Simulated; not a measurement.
# Magnetic orders of La₃Ni₂O₇

La₃Ni₂O₇, orthorhombic, space group Cmcm (No. 63), a = 20.518 Å, b = 5.449 Å and c = 5.393 Å. Several collinear patterns were run to self-consistency, and a Heisenberg model was made from the exchange couplings of one of them. Level: PBEsol+U, with U = 6 eV on Ni d.

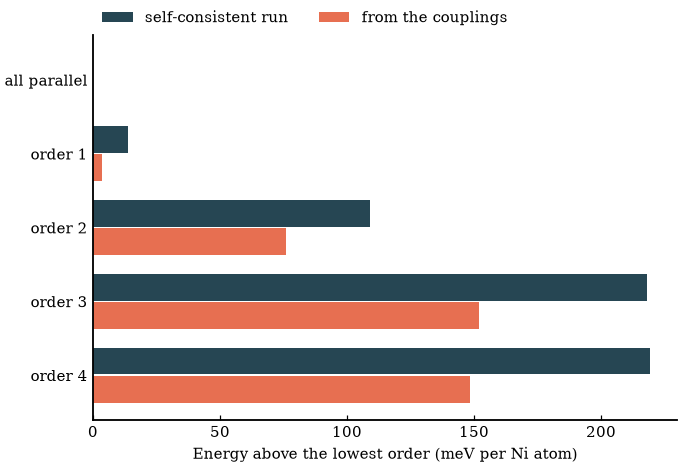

The table tells how many Ni neighbours at a given distance are antiparallel, on average over the atoms, for the strongest couplings that tell these orders apart (J in meV). Turning one neighbour from parallel to antiparallel adds 2J to the energy per atom. Other couplings, not listed, change the energies by up to 2.68 meV.

```
       order  of 2 at 3.80 Å (J = 18.6)  of 2 at 3.87 Å (J = 18.2)  of 2 at 5.51 Å (J = 0.55)  self-consistent (meV)  from couplings (meV)
all parallel                          0                          0                          0                   0.00                  0.00
     order 1                          0                          0                          2                   13.6                  3.55
     order 2                          1                          1                          1                  109.1                  76.0
     order 3                          2                          2                          2                  218.0                 152.1
     order 4                          2                          2                          0                  219.1                 148.4
```

Of the five collinear orders, the one with all moments parallel is lowest. Order 4 costs the most, 219.1 meV. Other patterns weren't tried. A model of fixed couplings doesn't carry over well here: taken from small rotations in the lowest state, they are off by up to 70.7 meV. This is the order of the calculation; it isn't set against experiment here.

Run times and hardware (PBEsol+U, spin-polarised, La3Ni2O7, 24 atoms, k-mesh 6×6×6, cutoff 420 eV), all on 1 × NVIDIA GB200 with 32 threads of Arm Neoverse V2, shared host:

| run | runs | wall time |
| --- | --- | --- |
| SCF | 5 | 6.9 to 16 s each |
| SCF, exchange couplings and bands, from a saved state | 1 | 3.1 min |

Each time is that of one step. Some steps read the files of earlier runs, which need not all be listed here.
